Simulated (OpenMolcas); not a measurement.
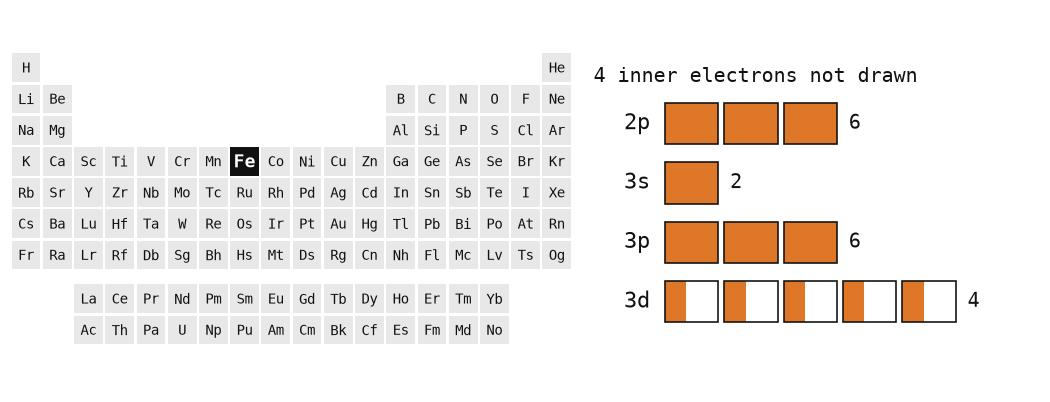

Left, the place of iron in the periodic table; right, the outer shells of the leading configuration of the lowest level: a box for each of the 2l + 1 orbitals, shaded by the share of the shell that is filled, with the electron count at the right.

Run report: Fe⁴⁺, multiconfigurational calculation (part 1 of 2)

Fe⁴⁺, among 6 point charges of −2 e at 2.08 Å, trigonal prism (D3h), axial distortion 1.17, whose field is part of the energies. Computed at this level: state-averaged CASSCF, active space 4 electrons in the shell 3d, basis ANO-RCC-VDZP, DKH2 scalar Hamiltonian, spin-orbit coupling by RASSI with atomic mean-field integrals (OpenMolcas).

## Input file
```
&GATEWAY
Coord
1

Fe 0.0 0.0 0.0
Basis=ANO-RCC-VDZP
Group=NoSym
NoMove
AngMom=0.0 0.0 0.0
AMFI
XField
6 Angstrom 0
1.753220 0.000000 1.119205 -2.000000
-0.876610 1.518333 1.119205 -2.000000
-0.876610 -1.518333 1.119205 -2.000000
1.753220 0.000000 -1.119205 -2.000000
-0.876610 1.518333 -1.119205 -2.000000
-0.876610 -1.518333 -1.119205 -2.000000
&SEWARD
&RASSCF
FileOrb=start.orb
Symmetry=1
Spin=5
nActEl=4 0 0
Inactive=9
Ras2=5
CIRoot=5 5 1
SDav=5
CIMx=300
Iter=120 100
PrWF=0.3
OrbListing=Nothing
MaxOrb=0
>>> COPY $Project.JobIph JOB001
&RASSCF
FileOrb=start.orb
Symmetry=1
Spin=3
nActEl=4 0 0
Inactive=9
Ras2=5
CIRoot=45 45 1
SDav=45
CIMx=300
Iter=120 100
PrWF=0.3
OrbListing=Nothing
MaxOrb=0
>>> COPY $Project.JobIph JOB002
&RASSCF
FileOrb=start.orb
Symmetry=1
Spin=1
nActEl=4 0 0
Inactive=9
Ras2=5
CIRoot=50 50 1
SDav=50
CIMx=300
Iter=120 100
PrWF=0.3
OrbListing=Nothing
MaxOrb=0
>>> COPY $Project.JobIph JOB003
&RASSI
NrOfJobIphs=3 5 45 50
1 2 3 4 5
1 2 3 4 5 6 7 8 9 10 11 12 13 14 15 16 17 18 19 20 21 22 23 24 25 26 27
28 29 30 31 32 33 34 35 36 37 38 39 40 41 42 43 44 45
1 2 3 4 5 6 7 8 9 10 11 12 13 14 15 16 17 18 19 20 21 22 23 24 25 26 27
28 29 30 31 32 33 34 35 36 37 38 39 40 41 42 43 44 45 46 47 48 49 50
IphNames
JOB001
JOB002
JOB003
EJob
SpinOrbit
DIPRint=1.0
SOCoupling=1000.0
Subsets=2
Property=9
'ANGMOM' 1 'ANGMOM' 2 'ANGMOM' 3 'MLTPL  1' 1 'MLTPL  1' 2 'MLTPL  1' 3
'AMFI' 1 'AMFI' 2 'AMFI' 3
SOProperty=3
'ANGMOM' 1 'ANGMOM' 2 'ANGMOM' 3
```

The file start.orb holds starting orbitals from an earlier step. A driver script formed the levels outside the program, from RASSI's spin-orbit matrix and the active-space energies, averaged over the components of each term or state.

Hardware: 1 thread of Arm Neoverse V1, 24 GiB of memory available, shared host.

Run as:
```bash
OMP_NUM_THREADS=1 MOLCAS_MEM=1689 MOLCAS_PROJECT=a pymolcas a.inp > a.log  # once for each step of the input, in one work folder
```

## Log (extracts)
```
--- SEWARD ---
Basis set label: FE.ANO-RCC...5S4P2D1F.

      Electronic valence basis set:
      ------------------
      Associated Effective Charge  26.000000 au
      Associated Actual Charge     26.000000 au
      Nuclear Model: Point charge

      Shell  nPrim  nBasis  Cartesian Spherical Contaminant
         s      21       5        X
         p      15       4        X
         d      10       2                 X
         f       6       1                 X
                  Relativistic Douglas-Kroll-Hess integrals:
                    - DKH order of Hamiltonian: 2
                    - DKH order of Properties : 0
                  Atomic mean-field integrals
--- RASSCF ---
Wave function specifications:
      -----------------------------

      Number of closed shell electrons          18
      Number of electrons in active shells       4
      Max number of holes in RAS1 space          0
      Max nr of electrons in RAS3 space          0
      Number of inactive orbitals                9
      Number of active orbitals                  5
      Number of secondary orbitals              20
      Spin quantum number                      2.0
      State symmetry                             1
Orbital specifications:
      -----------------------

      Symmetry species                           1
                                                 a
      Frozen orbitals                            0
      Inactive orbitals                          9
      Active orbitals                            5
      RAS1 orbitals                              0
      RAS2 orbitals                              5
      RAS3 orbitals                              0
      Secondary orbitals                        20
      Deleted orbitals                           0
      Number of basis functions                 34
      Number of CSFs                             5
      Number of root(s) required                 5
      Iter CI   SX   CI       RASSCF       Energy    max ROT     max BLB   max BLB  Level Ln srch  Step   QN
          iter iter root      energy       change     param      element    value   shift minimum  type update
 Nr of preliminary CI iterations:   1
      Total energies have been shifted. Add                -1000.00 au
        1   1    7    0  -279.12176742    0.00E+00   2.32E-01*   7  20 1 -6.52E-01*  0.00   0.00    SX    NO
        2   1    6    0  -279.69382655   -5.72E-01* -2.57E-02    9  22 1  2.39E-01*  0.00   0.00    SX    NO
        3   1    6    0  -279.70981078   -1.60E-02* -2.20E-02    7  20 1 -3.67E-02*  0.00   0.00    SX    NO
        4   1    6    0  -279.71153780   -1.73E-03* -9.49E-03    9  22 1  2.33E-02*  0.00   0.00    SX    NO
        5   1    6    0  -279.71189865   -3.61E-04* -3.09E-03    7  20 1 -1.05E-02*  0.00   0.67    QN   YES
        6   1    5    0  -279.71200981   -1.11E-04* -1.07E-04    7  20 1 -1.46E-04*  0.00   1.02    QN   YES
        7   1    4    0  -279.71200986   -5.32E-08*  7.12E-05   12  16 1  4.02E-05   0.00   0.88    QN   YES
        8   1    4    0  -279.71200987   -3.08E-09  -2.39E-05   12  16 1 -1.89E-05   0.00   0.72    QN   YES
      Convergence after  8 iterations
        9   1    4    0  -279.71200987   -7.49E-10  -2.39E-05   10  18 1 -2.74E-06   0.00   0.72    QN   YES
      Natural orbitals and occupation numbers for root  1
      sym 1:   0.000000   1.000000   1.000000   1.000000   1.000000
      Natural orbitals and occupation numbers for root  2
      sym 1:   1.000000   1.000000   1.000000   1.000000   0.000000
      Natural orbitals and occupation numbers for root  3
      sym 1:   1.000000   1.000000   1.000000   0.000000   1.000000
::    RASSCF root number  1 Total energy:  -1279.71499638
::    RASSCF root number  2 Total energy:  -1279.71499638
::    RASSCF root number  3 Total energy:  -1279.71220847
::    RASSCF root number  4 Total energy:  -1279.71220847
::    RASSCF root number  5 Total energy:  -1279.70563963
--- RASSCF ---
Wave function specifications:
      -----------------------------

      Number of closed shell electrons          18
      Number of electrons in active shells       4
      Max number of holes in RAS1 space          0
      Max nr of electrons in RAS3 space          0
      Number of inactive orbitals                9
      Number of active orbitals                  5
      Number of secondary orbitals              20
      Spin quantum number                      1.0
      State symmetry                             1
Orbital specifications:
      -----------------------

      Symmetry species                           1
                                                 a
      Frozen orbitals                            0
      Inactive orbitals                          9
      Active orbitals                            5
      RAS1 orbitals                              0
      RAS2 orbitals                              5
      RAS3 orbitals                              0
      Secondary orbitals                        20
      Deleted orbitals                           0
      Number of basis functions                 34
      Number of CSFs                            45
      Number of root(s) required                45
      Iter CI   SX   CI       RASSCF       Energy    max ROT     max BLB   max BLB  Level Ln srch  Step   QN
          iter iter root      energy       change     param      element    value   shift minimum  type update
 Nr of preliminary CI iterations:   1
      Total energies have been shifted. Add                -1000.00 au
        1   1    6    0  -279.52510488    0.00E+00  -1.48E-02   12  25 1 -1.72E-02*  0.00   0.00    SX    NO
        2   1    6    0  -279.52592595   -8.21E-04* -4.76E-03    9  20 1 -1.41E-02*  0.00   0.00    SX    NO
        3   1    5    0  -279.52603189   -1.06E-04* -2.39E-03    8  21 1  5.44E-03*  0.00   0.00    SX    NO
        4   1    5    0  -279.52605422   -2.23E-05* -1.10E-03    8  21 1 -2.63E-03*  0.00   0.00    SX    NO
        5   1    5    0  -279.52605912   -4.90E-06* -3.51E-04    7  22 1  1.22E-03*  0.00   0.68    QN   YES
        6   1    3    0  -279.52606049   -1.37E-06* -1.99E-05   12  16 1  9.17E-06   0.00   1.00    QN   YES
        7   1    3    0  -279.52606049   -8.64E-11  -7.97E-06   12  16 1 -6.11E-06   0.00   0.60    QN   YES
      Convergence after  7 iterations
        8   1    3    0  -279.52606049   -6.75E-11  -7.97E-06    9  14 1 -1.18E-07   0.00   0.60    QN   YES
      Natural orbitals and occupation numbers for root  1
      sym 1:   0.452991   0.452991   1.481676   0.806171   0.806171
      Natural orbitals and occupation numbers for root  2
      sym 1:   0.868217   0.406823   1.238177   0.735829   0.750954
      Natural orbitals and occupation numbers for root  3
      sym 1:   0.406823   0.736914   1.238208   0.749837   0.868217
::    RASSCF root number  1 Total energy:  -1279.59467099
::    RASSCF root number  2 Total energy:  -1279.59350550
::    RASSCF root number  3 Total energy:  -1279.59350550
::    RASSCF root number  4 Total energy:  -1279.59138974
::    RASSCF root number  5 Total energy:  -1279.59138974
::    RASSCF root number  6 Total energy:  -1279.59053579
::    RASSCF root number  7 Total energy:  -1279.59053579
::    RASSCF root number  8 Total energy:  -1279.59043494
::    RASSCF root number  9 Total energy:  -1279.59042195
::    RASSCF root number 10 Total energy:  -1279.58836935
::    RASSCF root number 11 Total energy:  -1279.58836935
::    RASSCF root number 12 Total energy:  -1279.57912953
::    RASSCF root number 13 Total energy:  -1279.57624795
::    RASSCF root number 14 Total energy:  -1279.57624795
::    RASSCF root number 15 Total energy:  -1279.57309301
::    RASSCF root number 16 Total energy:  -1279.57307344
::    RASSCF root number 17 Total energy:  -1279.57225024
::    RASSCF root number 18 Total energy:  -1279.57225024
::    RASSCF root number 19 Total energy:  -1279.57121366
::    RASSCF root number 20 Total energy:  -1279.57121366
::    RASSCF root number 21 Total energy:  -1279.57051118
::    RASSCF root number 22 Total energy:  -1279.56060383
::    RASSCF root number 23 Total energy:  -1279.56057770
::    RASSCF root number 24 Total energy:  -1279.55977003
::    RASSCF root number 25 Total energy:  -1279.55977003
::    RASSCF root number 26 Total energy:  -1279.55738986
::    RASSCF root number 27 Total energy:  -1279.55738986
::    RASSCF root number 28 Total energy:  -1279.55708125
::    RASSCF root number 29 Total energy:  -1279.55708125
::    RASSCF root number 30 Total energy:  -1279.55664393
--- RASSCF ---
Wave function specifications:
      -----------------------------

      Number of closed shell electrons          18
      Number of electrons in active shells       4
      Max number of holes in RAS1 space          0
      Max nr of electrons in RAS3 space          0
      Number of inactive orbitals                9
      Number of active orbitals                  5
      Number of secondary orbitals              20
      Spin quantum number                      0.0
      State symmetry                             1
Orbital specifications:
      -----------------------

      Symmetry species                           1
                                                 a
      Frozen orbitals                            0
      Inactive orbitals                          9
      Active orbitals                            5
      RAS1 orbitals                              0
      RAS2 orbitals                              5
      RAS3 orbitals                              0
      Secondary orbitals                        20
      Deleted orbitals                           0
      Number of basis functions                 34
      Number of CSFs                            50
      Number of root(s) required                50
      Iter CI   SX   CI       RASSCF       Energy    max ROT     max BLB   max BLB  Level Ln srch  Step   QN
          iter iter root      energy       change     param      element    value   shift minimum  type update
 Nr of preliminary CI iterations:   1
      Total energies have been shifted. Add                -1000.00 au
        1   1    6    0  -279.43357115    0.00E+00   6.61E-03   10  26 1  8.44E-03*  0.00   0.00    SX    NO
        2   1    5    0  -279.43378575   -2.15E-04* -2.01E-03    9  20 1 -7.22E-03*  0.00   0.00    SX    NO
        3   1    5    0  -279.43381237   -2.66E-05* -1.02E-03    8  21 1  2.71E-03*  0.00   0.00    SX    NO
        4   1    5    0  -279.43381787   -5.49E-06* -4.61E-04    8  21 1 -1.31E-03*  0.00   0.00    SX    NO
        5   1    5    0  -279.43381904   -1.17E-06*  1.46E-04    7  22 1  5.98E-04*  0.00   0.68    QN   YES
        6   1    3    0  -279.43381936   -3.18E-07*  4.15E-06   12  16 1  1.93E-06   0.00   1.00    QN   YES
        7   1    3    0  -279.43381936   -7.05E-12  -1.53E-06   12  16 1 -1.13E-06   0.00   0.62    QN   YES
      Convergence after  7 iterations
        8   1    3    0  -279.43381936   -4.32E-12  -1.53E-06    8  13 1  1.81E-08   0.00   0.62    QN   YES
      Natural orbitals and occupation numbers for root  1
      sym 1:   0.187210   0.983067   1.661013   0.185638   0.983072
      Natural orbitals and occupation numbers for root  2
      sym 1:   0.185638   0.983071   1.661013   0.187210   0.983067
      Natural orbitals and occupation numbers for root  3
      sym 1:   0.583340   0.795869   1.241582   0.583340   0.795869
::    RASSCF root number  1 Total energy:  -1279.53391754
::    RASSCF root number  2 Total energy:  -1279.53391754
::    RASSCF root number  3 Total energy:  -1279.53282969
::    RASSCF root number  4 Total energy:  -1279.53281177
::    RASSCF root number  5 Total energy:  -1279.53189778
::    RASSCF root number  6 Total energy:  -1279.53153156
::    RASSCF root number  7 Total energy:  -1279.53153156
::    RASSCF root number  8 Total energy:  -1279.53145698
::    RASSCF root number  9 Total energy:  -1279.53145698
::    RASSCF root number 10 Total energy:  -1279.53031320
::    RASSCF root number 11 Total energy:  -1279.53031320
::    RASSCF root number 12 Total energy:  -1279.52339004
::    RASSCF root number 13 Total energy:  -1279.52339002
::    RASSCF root number 14 Total energy:  -1279.52280905
::    RASSCF root number 15 Total energy:  -1279.52280905
::    RASSCF root number 16 Total energy:  -1279.52046723
::    RASSCF root number 17 Total energy:  -1279.51970811
::    RASSCF root number 18 Total energy:  -1279.51970811
::    RASSCF root number 19 Total energy:  -1279.51787426
::    RASSCF root number 20 Total energy:  -1279.51787426
::    RASSCF root number 21 Total energy:  -1279.51679045
::    RASSCF root number 22 Total energy:  -1279.51676925
::    RASSCF root number 23 Total energy:  -1279.48862865
::    RASSCF root number 24 Total energy:  -1279.47665267
::    RASSCF root number 25 Total energy:  -1279.47665267
::    RASSCF root number 26 Total energy:  -1279.47080866
::    RASSCF root number 27 Total energy:  -1279.47049974
::    RASSCF root number 28 Total energy:  -1279.47049974
::    RASSCF root number 29 Total energy:  -1279.43819479
::    RASSCF root number 30 Total energy:  -1279.43728135
```

(Continued in part 2.) Outcome of the run: converged.

Timing: the OpenMolcas run behind this took 24 s of wall time on one thread of Arm Neoverse V1. The machine was shared with other jobs.
